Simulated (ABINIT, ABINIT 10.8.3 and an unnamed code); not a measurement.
## LiGeN (P6_3mc): one GW calculation in two programs

Wanted: a cross-check of GW on LiGeN (P6_3mc) between programs and kinds of potentials.

Main program and level: ABINIT 10.8.3 and the unnamed code; PBE and many-body steps on it, plane waves.

## Step 1: The starting structure

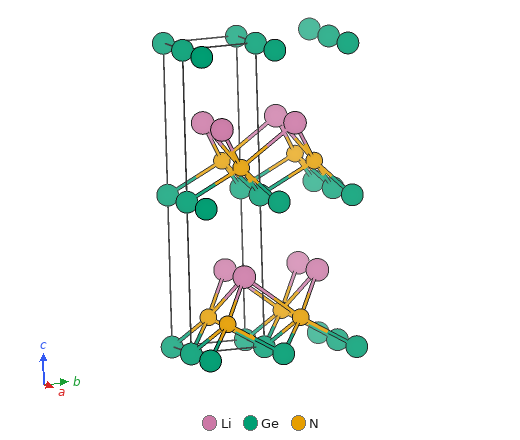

Start, viewed slightly off an axis; lithium pink, germanium teal, nitrogen orange. 2×2×1 cells are drawn. Bonds to atoms that aren't drawn are left out. Some periodic images of atoms are drawn too.

The cell and positions are those that the Materials Project relaxed with its own functionals (PBE, PBE+U or r2SCAN), kept fixed.

## Step 2: Empty states on the mesh, 3×3×1 mesh, 156 bands

This step: ABINIT 10.8.3; DFT, PBE, plane waves, norm-conserving pseudopotentials.

The sums over transitions need many empty states on a uniform mesh; this step solves for them.

Contents of run.abi:

```
acell 3*1.0 Angstrom
rprim 
  3.012408535488 -0.000000000022 0.000000000000
  -1.506204267725 2.608822318321 0.000000000000
  0.000000000000 0.000000000000 9.419459000000
ntypat 3
znucl 3 32 7
natom 6
typat 1 1 2 2 3 3
xred 
  0.666666666667 0.333333333333 0.743392000000
  0.333333333333 0.666666666667 0.243392000000
  -0.000000000000 -0.000000000000 0.498023000000
  -0.000000000000 -0.000000000000 0.998023000000
  0.333333333333 0.666666666667 0.603223000000
  0.666666666667 0.333333333333 0.103223000000
pp_dirpath "pseudos"
pseudos "Li.upf, Ge.upf, N.upf"
ecut 36
ngkpt 3 3 1
nshiftk 1
shiftk 0 0 0
kptopt 1
chksymbreak 0
iscf -2
irdden 1
istwfk *1
nband 156
nbdbuf 14
tolwfr 1e-09
nstep 60
prtvol 0
indata_prefix "in"
outdata_prefix "out"
tmpdata_prefix "tmp"
```

The run is started by

```bash
$ OMP_NUM_THREADS=1 mpirun -n 4 abinit run.abi > log
```

Numbers of over 12 decimals in the logs are rounded to 6 here.

Log:

```text
.Version 10.8.3 of ABINIT. v10.8.2 released Aug 2026.

 Symmetries : space group P6_3 m c (#186); Bravais hP (primitive hexag.)
[... echo of the input left out ...]
== DATASET  1 ==================================================================
-   mpi_nproc: 4, omp_nthreads: 1 (-1 if OMP is not activated)
-    --> not optimal distribution: autoparal keyword recommended in input file <--

--- !DatasetInfo
iteration_state: {dtset: 1, }
dimensions: {natom: 6, nkpt: 3, mband: 156, nsppol: 1, nspinor: 1, nspden: 1, mpw: 5227, }
cutoff_energies: {ecut:  36.0, pawecutdg:  -1.0, }
[...]
2.75988    2.75988    2.75990    2.76613    2.80998    2.80998    2.81160    2.81160
   2.81637    2.83694    2.84511    2.84511    2.85062    2.85062    2.88519    2.89445
   2.89449    2.90300    2.92175    2.92243
 prteigrs : prtvol=0 or 1, do not print more k-points.

== END DATASET(S) ==============================================================
================================================================================

 -outvars: echo values of variables after computation  --------
            nband         156
             nkpt           3
          spgroup         186
 [... the other variables as echoed above ...]

 Calculation completed.
```

Wall time 27 s (4 MPI ranks of Arm Neoverse V2, shared host); peak memory 0.36 GiB.

This step gave:

```yaml
gap: 2.611 eV
k_of_the_valence_top: 0.3333, 0.3333, 0
k_of_the_conduction_bottom: 0.3333, 0.3333, 0
least_direct_gap: 2.611 eV
k_points_computed: 3
lowest_point_of_the_top_converged_band_above_the_valence_top: 71.8925 eV
```

On this mesh the gap is 2.611 eV.

The density comes from a self-consistent run that is not shown.

## Step 3: Screening, 3×3×1 mesh, 71 bands, screening to 114.3 eV

The RPA dielectric matrix is built and inverted for each q.

This step: RPA screening on PBE, plane waves, norm-conserving pseudopotentials.

Changes to run.abi since step 2:

```diff
@@ -24,10 +24,11 @@
 chksymbreak 0
-iscf -2
-irdden 1
 istwfk *1
-nband 156
-nbdbuf 14
-tolwfr 1e-09
-nstep 60
-prtvol 0
+occopt 1
+irdwfk 1
+optdriver 3
+nband 71
+ecuteps 4.2
+inclvkb 2
+awtr 1
+symchi 1
 indata_prefix "in"
```

Log:

```text
.Version 10.8.3 of ABINIT. v10.8.2 released Aug 2026.

 Symmetries : space group P6_3 m c (#186); Bravais hP (primitive hexag.)
[... echo of the input left out ...]
== DATASET  1 ==================================================================
-   mpi_nproc: 4, omp_nthreads: 1 (-1 if OMP is not activated)

--- !DatasetInfo
iteration_state: {dtset: 1, }
dimensions: {natom: 6, nkpt: 3, mband: 71, nsppol: 1, nspinor: 1, nspden: 1, mpw: 5227, }
cutoff_energies: {ecut:  36.0, pawecutdg:  -1.0, }
electrons: {nelect:   4.40000000E+01, charge:   0.00000000E+00, occopt:   1.00000000E+00, tsmear:   1.00000000E-02, }

 SCREENING: Calculation of the susceptibility and dielectric matrices

 Based on a program developped by R.W. Godby, V. Olevano, G. Onida, and L. Reining.
 Incorporated in ABINIT by V. Olevano, G.-M. Rignanese, and M. Torrent.
.Using double precision arithmetic ; gwpc =  8

[... cell and pseudopotentials left out ...]
--------------------------------------------------------------------------------

 ==== K-mesh for the wavefunctions ====
 Number of points in the irreducible wedge :     3
[... list of points left out ...]
 Together with 12 symmetry operations and time-reversal symmetry
 yields     9 points in the full Brillouin Zone.

 ==== Q-mesh for the screening function ====
 Number of points in the irreducible wedge :     3
[... list of points left out ...]
 Together with 12 symmetry operations and time-reversal symmetry
 yields     9 points in the full Brillouin Zone.

 setmesh: FFT mesh size selected  =    18x   18x   72
          total number of points  =        23328

 vcoul_init : cutoff-mode = AUXILIARY_FUNCTION
 q-points for optical limit:   1
     1)      0.000010    0.000020    0.000030

- screening: taking advantage of time-reversal symmetry
- Maximum band index for partially occupied states nbvw = 22
- Remaining bands to be divided among processors   nbcw = 49
- Number of bands treated by each node ~12

 Number of electrons calculated from density =   44.0000; Expected =   44.0000
 average of density, n =  0.088079
 r_s =    1.3943
 omega_plasma =   28.6280 [eV]

 calculating chi0 at frequencies [eV] :
  1    0.000000E+00    0.000000E+00
  2    0.000000E+00    2.862803E+01

--------------------------------------------------------------------------------
  q-point number  1        q = ( 0.000000, 0.000000, 0.000000) [r.l.u.]
--------------------------------------------------------------------------------
[... chi0 elements left out ...]
 For q-point:  0.000010 0.000020 0.000030
  dielectric constant =  11.9728
  dielectric constant without local fields =  13.5160

  Average fulfillment of the sum rule on Im[epsilon] for q-point    1 :     43.45  [%]
[... wings left out ...]
  q-point number  2        q = ( 0.333333, 0.000000, 0.000000) [r.l.u.]
--------------------------------------------------------------------------------
[... chi0 elements left out ...]
  Average fulfillment of the sum rule on Im[epsilon] for q-point    2 :     41.83  [%]

 [... 1 further q-points ...]
```

It took 6.8 s on 4 MPI ranks; peak memory 0.65 GiB.

This step gave:

| Item | Value |
| --- | --- |
| ε∞ with local fields, on this mesh, along the program's q direction | 11.97 |
| the same without local fields | 13.52 |
| plasma frequency | 28.63 eV |
| plane waves in the screening matrix | 215 |

Local fields lower ε∞ by 11 %. On a Γ-centred mesh this coarse the value itself is usually too large, while a short band sum pulls it down.

## Step 4: ABINIT, norm-conserving, Godby-Needs plasmon pole

The self-energy is evaluated for the states that the input lists, and the levels follow from it, in one-shot runs by the linearised quasiparticle equation.

This step: G0W0 on PBE, plane waves, norm-conserving pseudopotentials.

Changes to run.abi since step 3:

```diff
@@ -27,8 +27,17 @@
 irdwfk 1
-optdriver 3
+optdriver 4
 nband 71
+gwcalctyp 0
+ecutsigx 36
+symsigma 1
+nkptgw 2
+kptgw 
+  0.3333333333 0.3333333333 0.0000000000
+  0.0000000000 0.0000000000 0.0000000000
+bdgw 
+  21 24
+  18 24
 ecuteps 4.2
-inclvkb 2
-awtr 1
-symchi 1
+irdscr 1
+ppmodel 1
 indata_prefix "in"
```

Log:

```text
.Version 10.8.3 of ABINIT. v10.8.2 released Aug 2026.

 Symmetries : space group P6_3 m c (#186); Bravais hP (primitive hexag.)
[... echo of the input left out ...]
== DATASET  1 ==================================================================
-   mpi_nproc: 4, omp_nthreads: 1 (-1 if OMP is not activated)

--- !DatasetInfo
iteration_state: {dtset: 1, }
dimensions: {natom: 6, nkpt: 3, mband: 71, nsppol: 1, nspinor: 1, nspden: 1, mpw: 5227, }
cutoff_energies: {ecut:  36.0, pawecutdg:  -1.0, }
electrons: {nelect:   4.40000000E+01, charge:   0.00000000E+00, occopt:   1.00000000E+00, tsmear:   1.00000000E-02, }

 SIGMA: Calculation of the GW corrections

 Based on a program developped by R.W. Godby, V. Olevano, G. Onida, and L. Reining.
 Incorporated in ABINIT by V. Olevano, G.-M. Rignanese, and M. Torrent.
.Using double precision arithmetic ; gwpc =  8

[... cell and pseudopotentials left out ...]
--------------------------------------------------------------------------------

 ==== K-mesh for the wavefunctions ====
 Number of points in the irreducible wedge :     3
[... list of points left out ...]
 Together with 12 symmetry operations and time-reversal symmetry
 yields     9 points in the full Brillouin Zone.

 ==== Q-mesh for screening function ====
 Number of points in the irreducible wedge :     3
[... list of points left out ...]
 Together with 12 symmetry operations and time-reversal symmetry
 yields     9 points in the full Brillouin Zone.

 vcoul_init : cutoff-mode = AUXILIARY_FUNCTION
 q-points for optical limit:   1
     1)      0.000010    0.000020    0.000030
 setmesh: FFT mesh size selected  =    27x   27x  100
          total number of points  =        72900

 Number of electrons calculated from density =   44.0000; Expected =   44.0000
 average of density, n =  0.088079
 r_s =    1.3943
 omega_plasma =   28.6280 [eV]

 === KS Band Gaps ===
  >>>> For spin  1
   Minimum direct gap =   2.6112 [eV], located at k-point      :   0.3333  0.3333  0.0000
   Fundamental gap    =   2.6112 [eV], Top of valence bands at :   0.3333  0.3333  0.0000
                                       Bottom of conduction at :   0.3333  0.3333  0.0000
 SIGMA fundamental parameters:
 PLASMON POLE MODEL  1
 number of plane-waves for SigmaX                 5227
 number of plane-waves for SigmaC and W            215
 number of plane-waves for wavefunctions          5227
 number of bands                                    71
 number of independent spin polarizations            1
 number of spinorial components                      1
 number of k-points in IBZ                           3
 number of q-points in IBZ                           3
 number of symmetry operations                      12
 number of k-points in BZ                            9
 number of q-points in BZ                            9
 number of frequencies for dSigma/dE                 9
 frequency step for dSigma/dE [eV]                0.25
 number of omega for Sigma on real axis              0
 max omega for Sigma on real axis  [eV]           0.00
 zcut for avoiding poles [eV]                     0.10

 EPSILON^-1 parameters (SCR file):
 dimension of the eps^-1 matrix on file            215
 dimension of the eps^-1 matrix used               215
 number of plane-waves for wavefunctions          5227
 number of bands                                    71
 number of q-points in IBZ                           3
 number of frequencies                               2
 number of real frequencies                          1
 number of imag frequencies                          1

 matrix elements of self-energy operator (all in [eV])

 Perturbative Calculation

--- !SelfEnergy_ee
iteration_state: {dtset: 1, }
kpoint     : [   0.333,    0.333,    0.000, ]
spin       : 1
KS_gap     :    2.611
QP_gap     :    3.680
Delta_QP_KS:    1.069
data: !SigmaeeData |
     Band     E0 <VxcDFT>   SigX SigC(E0)      Z dSigC/dE  Sig(E)    E-E0       E
       21   2.661 -12.067 -15.215   2.416   0.789  -0.267 -12.645  -0.578   2.082
       22   3.782 -13.602 -16.551   2.409   0.787  -0.271 -14.026  -0.425   3.358
       23   6.394 -11.545  -7.315  -3.425   0.800  -0.250 -10.901   0.644   7.038
       24   6.394 -11.545  -7.315  -3.425   0.800  -0.250 -10.901   0.644   7.038

--- !SelfEnergy_ee
iteration_state: {dtset: 1, }
kpoint     : [   0.000,    0.000,    0.000, ]
spin       : 1
KS_gap     :    2.863
QP_gap     :    3.304
Delta_QP_KS:    0.441
data: !SigmaeeData |
     Band     E0 <VxcDFT>   SigX SigC(E0)      Z dSigC/dE  Sig(E)    E-E0       E
       18   2.830 -17.416 -21.052   4.172   0.760  -0.316 -17.008   0.407   3.237
       19   2.830 -17.416 -21.052   4.172   0.760  -0.316 -17.008   0.407   3.237
       20   2.831 -17.416 -21.052   4.172   0.760  -0.316 -17.008   0.408   3.239
       21   2.831 -17.416 -21.052   4.172   0.760  -0.316 -17.008   0.408   3.239
       22   3.645 -14.894 -17.982   3.224   0.770  -0.300 -14.790   0.104   3.749
       23   6.507 -12.738  -8.133  -3.921   0.798  -0.253 -12.193   0.546   7.053
       24   7.465 -13.785  -8.696  -4.064   0.792  -0.263 -12.973   0.812   8.277

== END DATASET(S) ==============================================================
================================================================================

 -outvars: echo values of variables after computation  --------
           etotal      0.0000000000E+00
            nband          71
             nkpt           3
          spgroup         186
 [... the other variables as echoed above ...]

 Calculation completed.
```

The job ended after 4.9 s (4 MPI ranks; peak memory 0.43 GiB).

This step gave:

```yaml
g0w0_gap_on_the_points_computed: 3.289 eV
starting_gap_on_the_mesh: 2.611 eV
k_of_the_valence_top: 0, 0, 0
k_of_the_conduction_bottom: 0.3333, 0.3333, 0
z_at_the_valence_top: 0.77
z_at_the_conduction_bottom: 0.8
least_direct_g0w0_gap_on_the_computed_points: 3.304 eV
```

The gap on the mesh goes from 2.61 eV to 3.29 eV, a correction of +0.68 eV.

## Step 5: Screening, 3×3×1 mesh, 71 bands, screening to 114.3 eV

This step: RPA screening on PBE, plane waves, norm-conserving pseudopotentials.

Changes to run.abi since step 4:

```diff
@@ -27,17 +27,14 @@
 irdwfk 1
-optdriver 4
+optdriver 3
 nband 71
-gwcalctyp 0
-ecutsigx 36
-symsigma 1
-nkptgw 2
-kptgw 
-  0.3333333333 0.3333333333 0.0000000000
-  0.0000000000 0.0000000000 0.0000000000
-bdgw 
-  21 24
-  18 24
 ecuteps 4.2
-irdscr 1
-ppmodel 1
+inclvkb 2
+awtr 1
+symchi 1
+gwcalctyp 2
+nfreqre 16
+freqremax 40 eV
+nfreqim 8
+spmeth 1
+nomegasf 120
 indata_prefix "in"
```

Log:

```text
.Version 10.8.3 of ABINIT. v10.8.2 released Aug 2026.

 Symmetries : space group P6_3 m c (#186); Bravais hP (primitive hexag.)
[... echo of the input left out ...]
== DATASET  1 ==================================================================
-   mpi_nproc: 4, omp_nthreads: 1 (-1 if OMP is not activated)

--- !DatasetInfo
iteration_state: {dtset: 1, }
dimensions: {natom: 6, nkpt: 3, mband: 71, nsppol: 1, nspinor: 1, nspden: 1, mpw: 5227, }
cutoff_energies: {ecut:  36.0, pawecutdg:  -1.0, }
electrons: {nelect:   4.40000000E+01, charge:   0.00000000E+00, occopt:   1.00000000E+00, tsmear:   1.00000000E-02, }

 SCREENING: Calculation of the susceptibility and dielectric matrices

 Based on a program developped by R.W. Godby, V. Olevano, G. Onida, and L. Reining.
 Incorporated in ABINIT by V. Olevano, G.-M. Rignanese, and M. Torrent.
.Using double precision arithmetic ; gwpc =  8

[... cell and pseudopotentials left out ...]
--------------------------------------------------------------------------------

 ==== K-mesh for the wavefunctions ====
 Number of points in the irreducible wedge :     3
[... list of points left out ...]
 Together with 12 symmetry operations and time-reversal symmetry
 yields     9 points in the full Brillouin Zone.

 ==== Q-mesh for the screening function ====
 Number of points in the irreducible wedge :     3
[... list of points left out ...]
 Together with 12 symmetry operations and time-reversal symmetry
 yields     9 points in the full Brillouin Zone.

 setmesh: FFT mesh size selected  =    18x   18x   72
          total number of points  =        23328

 vcoul_init : cutoff-mode = AUXILIARY_FUNCTION
 q-points for optical limit:   1
     1)      0.000010    0.000020    0.000030

- screening: taking advantage of time-reversal symmetry
- Maximum band index for partially occupied states nbvw = 22
- Remaining bands to be divided among processors   nbcw = 49
- Number of bands treated by each node ~12

 Number of electrons calculated from density =   44.0000; Expected =   44.0000
 average of density, n =  0.088079
 r_s =    1.3943
 omega_plasma =   28.6280 [eV]

 calculating chi0 at frequencies [eV] :
  1    0.000000E+00    0.000000E+00
  2    2.666667E+00    0.000000E+00
  3    5.333333E+00    0.000000E+00
[...]
23    0.000000E+00    7.291061E+01
 24    0.000000E+00    1.026589E+02

--------------------------------------------------------------------------------
  q-point number  1        q = ( 0.000000, 0.000000, 0.000000) [r.l.u.]
--------------------------------------------------------------------------------
[... chi0 elements left out ...]
  [... further frequencies ...]

 No. of calculated frequencies >  15, stop printing
 For q-point:  0.000010 0.000020 0.000030
  dielectric constant =  12.1863
  dielectric constant without local fields =  13.7873

  Average fulfillment of the sum rule on Im[epsilon] for q-point    1 :     43.45  [%]
[... wings left out ...]
  q-point number  2        q = ( 0.333333, 0.000000, 0.000000) [r.l.u.]
--------------------------------------------------------------------------------
[... chi0 elements left out ...]
  [... further frequencies ...]

 No. of calculated frequencies >  15, stop printing
  Average fulfillment of the sum rule on Im[epsilon] for q-point    2 :     41.83  [%]

 [... 1 further q-points ...]
```

It took 8.2 s on 4 MPI ranks; peak memory 0.72 GiB; 32 s of CPU time.

Numbers from this step:

| Item | Value |
| --- | --- |
| ε∞ with local fields, on this mesh, along the program's q direction | 12.19 |
| the same without local fields | 13.79 |
| plasma frequency | 28.63 eV |
| plane waves in the screening matrix | 215 |

(Continued in part 2 of 3.)

[Paths, hosts, dates, memory and timing lines, banners, echoed tables and standing remarks are left out of the program output.]

[Logs are printed without paths, hosts, clocks, repeated set-up lines and the standing remarks that a program may print on its own settings, such as how far it seeks lower states.]

[Runs of the session that timed out or met a known fault of the program may be left out.]

[Hosts, paths, dates, database ids (printed as entryN), source tags and the programs' standing remarks are cut or masked in the printed files.]

[G0W0 gaps are taken among the corrected bands and points alone; a level outside them can change the order at an edge.]

[Where the unnamed code stands beside ABINIT at settings called matched, ABINIT's density can come from a denser mesh and the files from another edition; pairs whose starting gaps differed by over 0.03 eV were left out, so agreement reads better than it is.]
